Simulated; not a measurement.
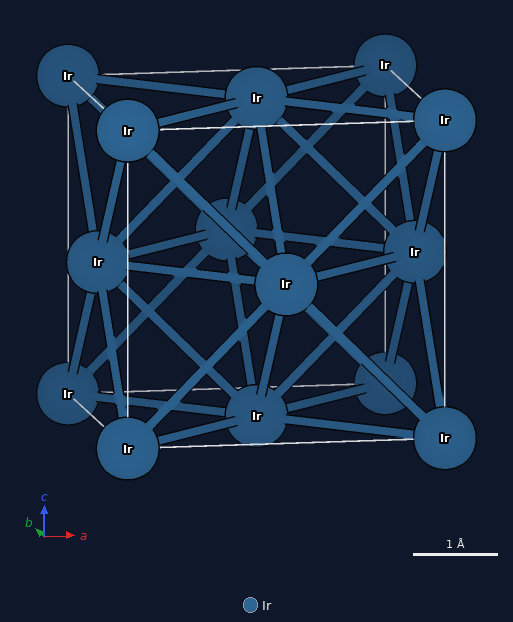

Fig. 1: The structure (ball-and-stick view of the cell of the calculation, seen slightly off an axis).

## Single-point calculation, with input and output: Ir

The run: single-point calculation of Ir (Fm-3m, 4 atoms in the cell). Method and program: DFT PBE, scalar-relativistic, plane waves, PAW, no spin polarisation.

The structure derives from an entry of the Crystallography Open Database. It belongs to a series of runs on one base structure; here: the relaxed cell repeated 4 times.

The program's output:
```
Engine: dft, x86_64-unknown-linux-gnu
Pseudopotentials: kind: paw
Pseudopotential: Ir, paw, valence charge 17, recommended cutoff 420 eV (normal), Ir.paw
Functional definition: PBE
  parameter kappa = 0.804
  parameter beta = 0.06672455060314922
  exchange = pbe_x(kappa = kappa, mu = beta*pi^2/3)
  correlation = pbe_c(beta = beta)
Crystal: 4 atoms, lattice volume = 57.990 Å³
Basis set: ecut = 420 eV, 1141 PW (Γ), exchange–correlation on 54×54×54 points (8 copies of the dense FFT grid, shifted against one another)
Bands: 41, of which v1, the nominal top of the filled ones, is band 34 counted from 1 (33 counted from 0)
Symmetry: 192 space group operations
Space group: Fm-3m (ITA 225), of the structure as read, at distance tolerance 3.9e-5 Å
k-points: 56 of 1000
Non-local potential: Ir, projectors of the file, l = 0: 3, l = 1: 2, l = 2: 2, l = 3: 1
PAW form: soft (Blöchl's): semilocal exchange-correlation on the pseudo side does not see the compensation charge
PAW one-centre angular grid: Ir, 590 points (default); XC on 64 Gauss nodes
Initial density: superposition of atomic densities (neutral atoms: chi_scale 0, normalization atom), corrected by the library's trained network
Initial wavefunctions: pseudopotential atomic-orbital guess
Functional: x = pbe(κ = 0.804, μ = 0.2195149727645171), c = pbe(β = 0.06672455060314922)
SCF iter   1: F=—  HF=-47741.255771 eV  |F-HF|=—  |Δ(HF+E_count)|=         —  Δρ=3.92e-3  dr2=1.25e-3  ethr=1.77e-3  ⟨swp⟩=5.2  Hψ=7304  notcnv=0
preconditioner: auto → Kerker (q_TF=auto, 2.802 Å⁻¹)  [metal: Δε(μ)=0.010 eV  Ē_g=7.013 eV  σ=0.150 eV  W_gap=0.04  n_scr=18 (ndim 8)  ℏωp=29.3 eV  f_vac=0.000  D(μ)=3.18/eV (n_scr^D=26)]
SCF iter   2: F=—  HF=-47741.261038 eV  |F-HF|=—  |Δ(HF+E_count)|=   5.27e-3  Δρ=2.26e-3  dr2=4.60e-4  ethr=1.84e-6  ⟨swp⟩=3.1  Hψ=5267  notcnv=0
SCF iter   3: F=—  HF=-47741.262467 eV  |F-HF|=—  |Δ(HF+E_count)|=   1.43e-3  Δρ=1.94e-4  dr2=8.84e-6  ethr=6.76e-7  ⟨swp⟩=2.0  Hψ=3244  notcnv=0
SCF iter   4: F=—  HF=-47741.262458 eV  |F-HF|=—  |Δ(HF+E_count)|=   9.76e-6  Δρ=8.26e-5  dr2=1.69e-6  ethr=1.30e-8  ⟨swp⟩=2.7  Hψ=3330  notcnv=0
iter 5 did not close the SCF: its close was put off for the readings that it lacked (scf_convergence_deferred on its scf_iter line)
SCF iter   5: F=-47741.262459 eV  HF=-47741.262459 eV  |F-HF|=2.16e-8  |Δ(HF+E_count)|=   8.86e-7  Δρ=9.60e-6  dr2=1.66e-8  ethr=2.48e-9  ⟨swp⟩=2.0  Hψ=3250  notcnv=0
SCF iter   6: F=-47741.262459 eV  HF=-47741.262459 eV  |F-HF|=2.18e-11  |Δ(HF+E_count)|=   2.34e-8  Δρ=1.74e-6  dr2=1.19e-9  ethr=2.44e-11  ⟨swp⟩=7.3  Hψ=12770  notcnv=0
SCF 1 converged in 6 iterations: F = -47741.262459 eV  dr2 = 1.19e-9
  greatest PAW one-centre occupation: 1.000 electrons in one spin orbital (limit 2), on the Ir atom at site 3 (counted from 0), in its partial waves of l = 0
```

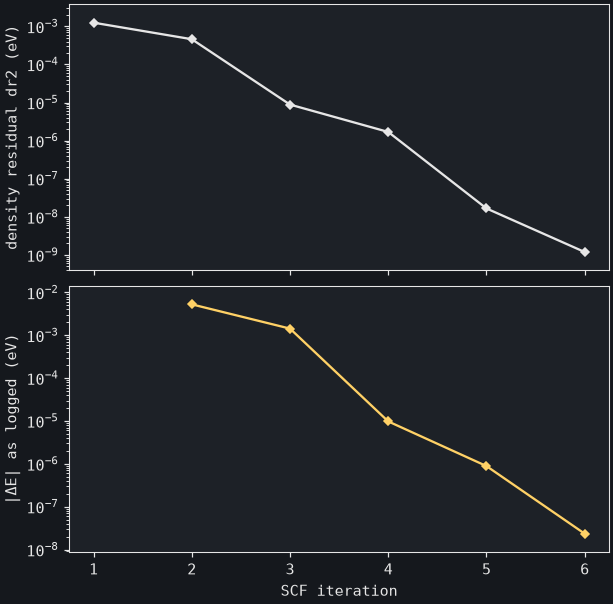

Fig. 2: Convergence of the self-consistent field: density residual dr2 and size of the energy change against the SCF iteration. The residual falls at every step.

```
SCF converged after 6 iterations
Free energy (F): -47741.262459 eV
Harris-Foulkes:  -47741.262459 eV  (|F-HF|=2.18e-11)
Internal energy: -47741.226658 eV  (E = F + TS)
E sigma→0 (E₀):  -47741.244558 eV
Entropy (-TS):   -0.035801 eV (-8.950 meV/atom)
Fermi energy:    24.991594 eV
--- Per-component energies (eV) ---
  E_band       = -375.648234
  E_kinetic    = 2489.551774
  E_local      = -4366.392292  (includes V_loc(G=0)·N_el)
  E_nonlocal   = 290.032347
  E_hartree    = 1668.913077
  E_xc         = -1071.336047
  E_vxc        = -1199.676514  (∫ρ·V_xc dr)
  E_paw        = -36893.259953  (= ΣΔE_a)
  E_vpaw       = -926.988655  (= ΣTr[D̂ρ^β])
  E_aug_tail   = 0.000214  (compensation charges beyond the density's cutoff)
  E_ewald      = -9858.735779
  E_smearing   = -0.035801  (= −TS)
  E_closure    = -0.000000  (closes the sum)
  Σ components = -47741.262459   (vs F -47741.262459, Δ=0.00e0)
--- Forces (eV/Å), atoms counted from 1 ---
  atom   1  Ir     0.00000000     0.00000000    -0.00000000
  atom   2  Ir     0.00000000     0.00000000    -0.00000000
  atom   3  Ir     0.00000000     0.00000000     0.00000000
  atom   4  Ir    -0.00000000     0.00000000    -0.00000000
  max |Σ_I F_I| component: 9.87e-29 eV/Å
--- Stress (GPa, compression-positive) ---
       -0.015920       0.000000      -0.000000
       -0.000000      -0.015920       0.000000
        0.000000       0.000000      -0.015920
  P = ⅓ Tr σ = -0.0159 GPa (-0.159 kbar)
--- Band table (eV; the first three rows and the last of 56) ---
  k-point 0: bands = ["-67.7651", "-67.6870", "-67.6870", "-67.6870", "-24.9542", "-24.9542", "-24.9542", "-24.5403", "-24.5403", "-24.5403", "-24.5403", "-24.5403", "-24.5403", "-24.2712", "-24.2712", "-24.2712", "14.1760", "17.3950", "17.3950", "17.3950", "17.9563", "17.9563", "17.9563", "21.2943", "21.2943", "21.2943", "23.8846", "23.8846", "25.8735", "25.8735", "25.8735", "26.4659", "26.4659", "26.4659", "26.4659", "26.4659", "26.4659", "26.7191", "26.7191", "26.7191", "35.2420"]
  k-point 1: bands = ["-67.7632", "-67.6889", "-67.6870", "-67.6870", "-24.9444", "-24.9444", "-24.9386", "-24.5507", "-24.5507", "-24.5410", "-24.5410", "-24.5338", "-24.5338", "-24.2891", "-24.2779", "-24.2779", "14.3220", "17.4561", "17.5072", "17.5072", "18.0193", "18.0544", "18.0544", "21.1831", "21.3751", "21.3751", "23.7574", "23.9269", "25.1180", "25.1180", "25.6734", "25.6734", "25.8170", "26.0955", "26.2298", "26.2298", "26.4664", "26.4664", "28.1257", "28.1257", "34.6651"]
  k-point 2: bands = ["-67.7577", "-67.6945", "-67.6870", "-67.6870", "-24.9156", "-24.9156", "-24.8930", "-24.5807", "-24.5807", "-24.5426", "-24.5426", "-24.5150", "-24.5150", "-24.3407", "-24.2973", "-24.2973", "14.7496", "17.6101", "17.8277", "17.8277", "18.2056", "18.3470", "18.3470", "20.8736", "21.6157", "21.6157", "23.4023", "23.7389", "23.7389", "24.0514", "24.7359", "25.1156", "25.1156", "25.6211", "25.6211", "25.6556", "26.4677", "26.4677", "29.6730", "29.6730", "33.9002"]
  k-point 55: bands = ["-67.7064", "-67.7064", "-67.7064", "-67.7064", "-24.9943", "-24.9943", "-24.9943", "-24.9943", "-24.3737", "-24.3737", "-24.3737", "-24.3737", "-24.3737", "-24.3737", "-24.3737", "-24.3737", "17.1891", "17.1891", "17.1891", "17.1891", "21.1939", "21.1939", "21.1939", "21.1939", "21.1939", "21.1939", "21.1939", "21.1939", "24.3285", "24.3285", "24.3285", "24.3285", "25.9071", "25.9071", "25.9071", "25.9071", "25.9071", "25.9071", "25.9071", "25.9071", "32.0788"]
```

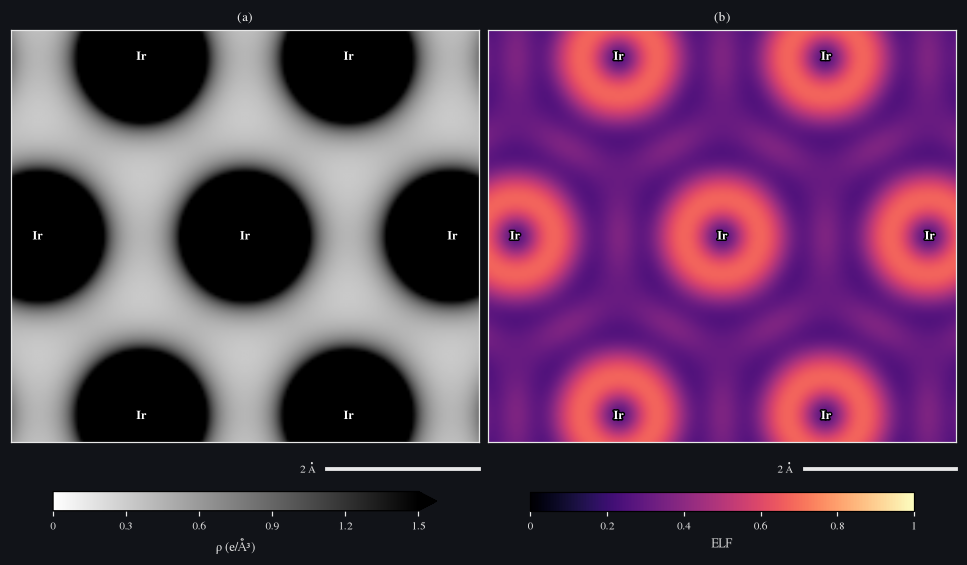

Fig. 3: (a) valence pseudo-density; (b) ELF on the (111) plane of the conventional cell. The section cuts through Ir sites. Ir–Ir (2.74 Å): the density is about 0.43 e/Å³ at the midpoint; the ELF is about 0.35 at the midpoint (metallic bonding. Away from the nuclei the density in this plane falls to 0.32 e/Å³ at its lowest. The strong features right at Ir lie inside the PAW spheres (semicore, d or f shells) and say nothing about bonding. In a PAW calculation such maps are meaningful between the atoms, not at the nuclei.

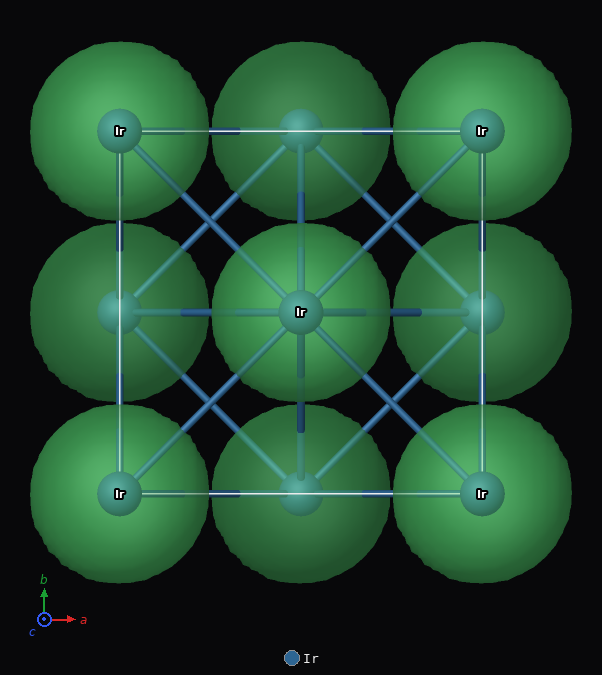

Fig. 4: Isosurface of the valence electron density at 1 e/Å³ (green), seen along the c axis. Sticks mark near contacts. The outline is the cell set on symmetry axes. At this value the density breaks into separate islands; it holds about 70 % of the electrons treated as valence (semicore included). It is pinched off along the Ir–Ir (2.74 Å) contacts. On the grid the lowest density along these lines, outside the cores, is 0.43 e/Å³ (Ir–Ir, 2.74 Å).

This output came from the following input.

The input:
```yaml
crystal:
  lattice:
    - [3.8706569859, 0.0, 0.0]
    - [0.0, -3.8706569859, 0.0]
    - [0.0, 0.0, -3.8706569859]
  atoms:
    - { symbol: Ir, position: [0.0, 0.5, 0.5] }
    - { symbol: Ir, position: [0.5, 0.0, 0.5] }
    - { symbol: Ir, position: [0.5, 0.5, 0.0] }
    - { symbol: Ir, position: [0.0, 0.0, 0.0] }
basis:
  ecutwfc: 420
kpoints:
  mp_grid: { grid: [10, 10, 10] }
hamiltonian:
  xc: pbe
scf:
  occupations: { method: gaussian, width: 0.15 }
output:
  forces: true
  stress: true
  eigenvalues: true
  write_density: true
  write_potential: true
  elf: true
  volumetric_format: npy
```

Command:
```bash
dft run input.yaml --threads 1 --pin off --max-ram 2560MiB --backend cpu --events-out ev --progress --plain --runs-dir out
```

Summary:

| quantity | value |
| --- | --- |
| outcome | converged |
| space group (tolerance 0.01 Å) | Fm-3m (225) |
| electrons treated | 68 |
| free energy | −47741.2625 eV |
| Fermi energy | 24.992 eV |
| gap on the k-point mesh | none (metallic) |
| pressure | −0.02 GPa |
| largest force (length of the vector) | under 0.001 eV/Å |
| hardware | 1 thread of Intel Xeon @ 2.50GHz (Skylake/Cascade Lake), 189 GiB of memory available, shared host |
| wall time | 18 s |
| peak memory | 0.39 GiB |

Remarks:

Spin–orbit coupling is left out, which matters for Ir.
